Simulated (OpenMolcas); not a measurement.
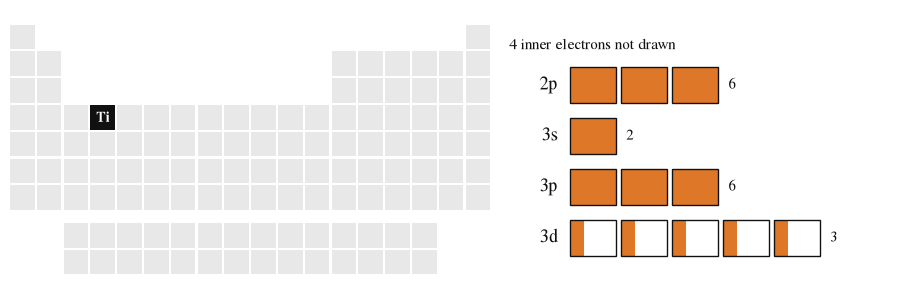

Left, the place of titanium in the periodic table; right, the outer shells of the leading configuration of the lowest level: a box for each of the 2l + 1 orbitals, shaded by the share of the shell that is filled, with the electron count at the right.

**Multiconfigurational calculation, with input and output: Ti⁺**

System: Ti⁺.
Method: state-averaged XMS-CASPT2, IPEA shift 0.35, imaginary shift 0.5 hartree, active space 3 electrons in the shell 3d, basis ANO-RCC-VQZP, DKH4 scalar Hamiltonian, spin-orbit coupling by RASSI with atomic mean-field integrals (OpenMolcas).

## Input
```
&GATEWAY
Coord
1

Ti 0.0 0.0 0.0
Basis=ANO-RCC-VQZP
Group=XYZ
NoMove
AngMom=0.0 0.0 0.0
AMFI
&SEWARD
Relativistic=R04O02
&RASSCF
FileOrb=start.orb
Symmetry=1
Spin=4
nActEl=3 0 0
Inactive=3 6
Ras2=5 0
CIRoot=10 10 1
SDav=10
CIMx=300
Iter=120 100
PrWF=0.3
OrbListing=Nothing
MaxOrb=0
Atom
>>> COPY $Project.JobIph JOB001
&RASSCF
FileOrb=start.orb
Symmetry=1
Spin=2
nActEl=3 0 0
Inactive=3 6
Ras2=5 0
CIRoot=35 35 1
SDav=40
CIMx=300
Iter=120 100
PrWF=0.3
OrbListing=Nothing
MaxOrb=0
Atom
>>> COPY $Project.JobIph JOB002
&RASSI
NrOfJobIphs=2 10 35
1 2 3 4 5 6 7 8 9 10
1 2 3 4 5 6 7 8 9 10 11 12 13 14 15 16 17 18 19 20 21 22 23 24 25 26 27
28 29 30 31 32 33 34 35
IphNames
JOB001
JOB002
EJob
SpinOrbit
DIPRint=1.0
SOCoupling=1000.0
Subsets=2
MEES
Property=10
'ANGMOM' 1 'ANGMOM' 2 'ANGMOM' 3 'MLTPL  1' 1 'MLTPL  1' 2 'MLTPL  1' 3
'AMFI' 1 'AMFI' 2 'AMFI' 3 'MLTPL  2' 6
SOProperty=3
'ANGMOM' 1 'ANGMOM' 2 'ANGMOM' 3
>>> COPY JOB001 $Project.JobIph
&CASPT2
XMultistate=10 1 2 3 4 5 6 7 8 9 10
Frozen=3 6
IPEA=0.35
Imaginary=0.5
MaxIter=60
WThr=0.0 0.3 0.05
PrWF=0.5
NoMix
>>> COPY JOB002 $Project.JobIph
&CASPT2
XMultistate=35 1 2 3 4 5 6 7 8 9 10 11 12 13 14 15 16 17 18 19 20 21 22
23 24 25 26 27 28 29 30 31 32 33 34 35
Frozen=3 6
IPEA=0.35
Imaginary=0.5
MaxIter=60
WThr=0.0 0.3 0.05
PrWF=0.5
NoMix
```

The file start.orb holds starting orbitals from an earlier step. A driver script formed the levels outside the program, from RASSI's spin-orbit matrix and the CASPT2 energies (for multi-state variants, the effective Hamiltonian), averaged over the components of each term or state. The log and the time are those of the CASPT2 step.

Hardware: 1 thread of Arm Neoverse V2, 24 GiB of memory available, shared host.

Command:
```bash
OMP_NUM_THREADS=1 MOLCAS_MEM=2252 MOLCAS_PROJECT=a pymolcas a.inp > a.log  # once for each step of the input, in one work folder
```

## Output (extracts)
```
--- CASPT2 ---
Orbital specifications:
      -----------------------

      Symmetry species                           1   2
                                                ag  au
      Frozen orbitals                            3   6
      Inactive orbitals                          0   0
      Active orbitals                            5   0
      Secondary orbitals                        37  44
      Deleted orbitals                           0   0
      Number of basis functions                 45  50
Type of calculation                        XMS-CASPT2
      Fock operator                              state-average
      IPEA shift                                 0.35
      Real shift                                 0.00
      Imaginary shift                            0.50
      The input orbitals will be transformed to quasi-canonical
      The input states will be rotated to diagonalize the Fock operator
Reference energy:        -852.5256978807
      E2 (Non-variational):      -0.0300665880
      Shift correction:          -0.0029665893
      E2 (Variational):          -0.0330331772
      Total energy:            -852.5587310580
      Residual norm:              0.0000006096
      Reference weight:           0.98727
      Contributions to the CASPT2 correlation energy
      Active & Virtual Only:         -0.0300665880
      One Inactive Excited:           0.0000000000
      Two Inactive Excited:           0.0000000000
Reference energy:        -852.5256978807
      E2 (Non-variational):      -0.0272433183
      Shift correction:          -0.0028698687
      E2 (Variational):          -0.0301131870
      Total energy:            -852.5558110678
      Residual norm:              0.0000004899
      Reference weight:           0.98804
      Contributions to the CASPT2 correlation energy
      Active & Virtual Only:         -0.0272433183
      One Inactive Excited:           0.0000000000
      Two Inactive Excited:           0.0000000000
::    XMS-CASPT2 Root  1     Total energy:   -852.55511334
::    XMS-CASPT2 Root  2     Total energy:   -852.55508100
::    XMS-CASPT2 Root  3     Total energy:   -852.55504332
::    XMS-CASPT2 Root  4     Total energy:   -852.55493485
::    XMS-CASPT2 Root  5     Total energy:   -852.55483609
::    XMS-CASPT2 Root  6     Total energy:   -852.55471839
::    XMS-CASPT2 Root  7     Total energy:   -852.55447134
::    XMS-CASPT2 Root  8     Total energy:   -852.51115982
::    XMS-CASPT2 Root  9     Total energy:   -852.51110604
::    XMS-CASPT2 Root 10     Total energy:   -852.51085241
--- CASPT2 ---
Orbital specifications:
      -----------------------

      Symmetry species                           1   2
                                                ag  au
      Frozen orbitals                            3   6
      Inactive orbitals                          0   0
      Active orbitals                            5   0
      Secondary orbitals                        37  44
      Deleted orbitals                           0   0
      Number of basis functions                 45  50
Type of calculation                        XMS-CASPT2
      Fock operator                              state-average
      IPEA shift                                 0.35
      Real shift                                 0.00
      Imaginary shift                            0.50
      The input orbitals will be transformed to quasi-canonical
      The input states will be rotated to diagonalize the Fock operator
Reference energy:        -852.4749341990
      E2 (Non-variational):      -0.0395735137
      Shift correction:          -0.0045470403
      E2 (Variational):          -0.0441205540
      Total energy:            -852.5190547529
      Residual norm:              0.0000005944
      Reference weight:           0.98213
      Contributions to the CASPT2 correlation energy
      Active & Virtual Only:         -0.0395735137
      One Inactive Excited:           0.0000000000
      Two Inactive Excited:           0.0000000000
Reference energy:        -852.4749341990
      E2 (Non-variational):      -0.0371669228
      Shift correction:          -0.0044509327
      E2 (Variational):          -0.0416178555
      Total energy:            -852.5165520545
      Residual norm:              0.0000005368
      Reference weight:           0.98268
      Contributions to the CASPT2 correlation energy
      Active & Virtual Only:         -0.0371669228
      One Inactive Excited:           0.0000000000
      Two Inactive Excited:           0.0000000000
::    XMS-CASPT2 Root  1     Total energy:   -852.51579580
::    XMS-CASPT2 Root  2     Total energy:   -852.51556651
::    XMS-CASPT2 Root  3     Total energy:   -852.51552813
::    XMS-CASPT2 Root  4     Total energy:   -852.51525265
::    XMS-CASPT2 Root  5     Total energy:   -852.51510516
::    XMS-CASPT2 Root  6     Total energy:   -852.51503229
::    XMS-CASPT2 Root  7     Total energy:   -852.51486335
::    XMS-CASPT2 Root  8     Total energy:   -852.51467192
::    XMS-CASPT2 Root  9     Total energy:   -852.51449259
::    XMS-CASPT2 Root 10     Total energy:   -852.50568238
::    XMS-CASPT2 Root 11     Total energy:   -852.50514034
::    XMS-CASPT2 Root 12     Total energy:   -852.50507532
::    XMS-CASPT2 Root 13     Total energy:   -852.50109192
::    XMS-CASPT2 Root 14     Total energy:   -852.50077850
::    XMS-CASPT2 Root 15     Total energy:   -852.50044642
::    XMS-CASPT2 Root 16     Total energy:   -852.50033414
::    XMS-CASPT2 Root 17     Total energy:   -852.49983559
::    XMS-CASPT2 Root 18     Total energy:   -852.49864928
::    XMS-CASPT2 Root 19     Total energy:   -852.49848819
::    XMS-CASPT2 Root 20     Total energy:   -852.49842317
::    XMS-CASPT2 Root 21     Total energy:   -852.49822684
::    XMS-CASPT2 Root 22     Total energy:   -852.49815368
::    XMS-CASPT2 Root 23     Total energy:   -852.49810001
::    XMS-CASPT2 Root 24     Total energy:   -852.49791768
::    XMS-CASPT2 Root 25     Total energy:   -852.49784380
::    XMS-CASPT2 Root 26     Total energy:   -852.49748808
::    XMS-CASPT2 Root 27     Total energy:   -852.49731318
::    XMS-CASPT2 Root 28     Total energy:   -852.49699207
::    XMS-CASPT2 Root 29     Total energy:   -852.45724866
::    XMS-CASPT2 Root 30     Total energy:   -852.45678473
```

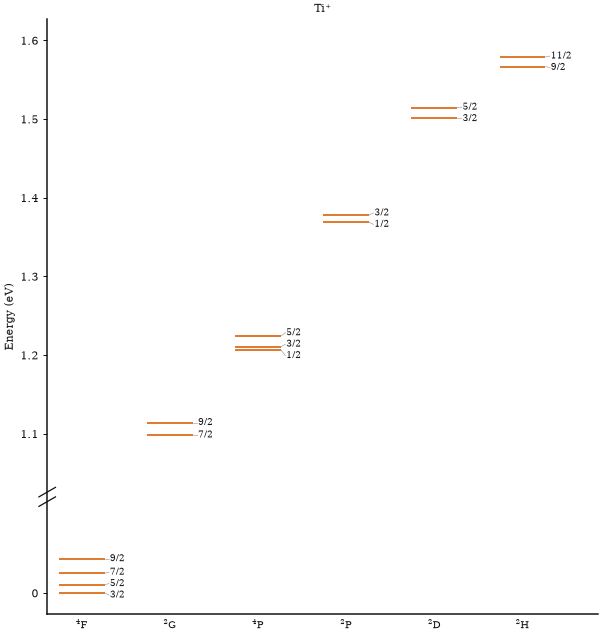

Level diagram of Ti II (Ti⁺). The lowest level is 3d³ ⁴F₃/₂. The first excited level, 3d³ ⁴F₅/₂, lies at 0.0106 eV. The ground term spreads over 0.0436 eV in the order J = 3/2, 5/2, 7/2, 9/2, a normal multiplet. All levels drawn have even parity, so no electric dipole line joins them. The leading LS term holds 99 % of a level on average. The ground level has g = 0.399. Spin-orbit coupling puts the ground level 0.0253 eV below the lowest spin-free term.

| Configuration | Level | E (eV) | Landé g |
| --- | --- | --- | --- |
| 3d³ | ⁴F₃/₂ | 0 | 0.399 |
| 3d³ | ⁴F₅/₂ | 0.01059 | 1.029 |
| 3d³ | ⁴F₇/₂ | 0.02519 | 1.239 |
| 3d³ | ⁴F₉/₂ | 0.04360 | 1.334 |
| 3d³ | ²G₇/₂ | 1.098 | 0.889 |
| 3d³ | ²G₉/₂ | 1.114 | 1.111 |
| 3d³ | ⁴P₁/₂ | 1.207 | 2.653 |
| 3d³ | ⁴P₃/₂ | 1.211 | 1.726 |
| 3d³ | ⁴P₅/₂ | 1.224 | 1.601 |
| 3d³ | ²P₁/₂ | 1.369 | 0.684 |
| 3d³ | ²P₃/₂ | 1.378 | 1.321 |
| 3d³ | ²D₃/₂ | 1.501 | 0.821 |
| 3d³ | ²D₅/₂ | 1.515 | 1.201 |
| 3d³ | ²H₉/₂ | 1.567 | 0.909 |
| 3d³ | ²H₁₁/₂ | 1.579 | 1.091 |

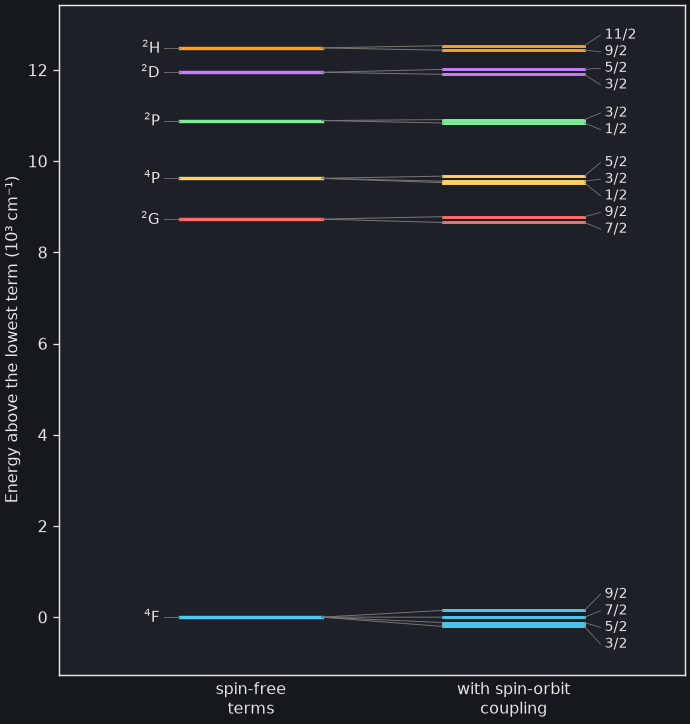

Terms of Ti⁺ without and with spin-orbit coupling; numbers at the right are J. ⁴F (at 0) splits over 352 cm⁻¹ into J = 3/2, 5/2, 7/2, 9/2 from the bottom up (normal); ²G (at 8,730 cm⁻¹) splits over 127 cm⁻¹ into J = 7/2, 9/2 from the bottom up (normal); ⁴P (at 9,620 cm⁻¹) splits over 143 cm⁻¹ into J = 1/2, 3/2, 5/2 from the bottom up (normal); ²P (at 10,900 cm⁻¹) splits over 73.9 cm⁻¹ into J = 1/2, 3/2 from the bottom up (normal); ²D (at 11,900 cm⁻¹) splits over 109 cm⁻¹ into J = 3/2, 5/2 from the bottom up (normal); ²H (at 12,500 cm⁻¹) splits over 100 cm⁻¹ into J = 9/2, 11/2 from the bottom up (normal). The ground level lies 204 cm⁻¹ below the lowest term.

## Summary

| quantity | value |
| --- | --- |
| outcome | converged; degenerate states are split by up to 355 cm⁻¹ |
| lowest level | 3d³ ⁴F₃/₂ |
| first excited level | 3d³ ⁴F₅/₂, 85 cm⁻¹ |
| energy of the lowest spin-free term | −852.55488 hartree |
| energy of the lowest spin-orbit level | −852.55581 hartree |
| CASPT2 correlation energy | −0.0292 hartree |
| largest spread among components of a term | 355.2 cm⁻¹ |
| lowest reference weight | 0.982 |
| wall time | 4.4 s |

## Remarks

The components of ²F, which symmetry makes degenerate, are split by 355 cm⁻¹ in CASPT2, and those of 6 more by over 50 cm⁻¹. This is an artefact; the levels of such states rest on averages and are uncertain by about as much. To bear in mind: listed ground configuration lies outside the active space; only configurations of the active space are included; spin-free states above about 41,000 cm⁻¹ are left out of the spin-orbit step.
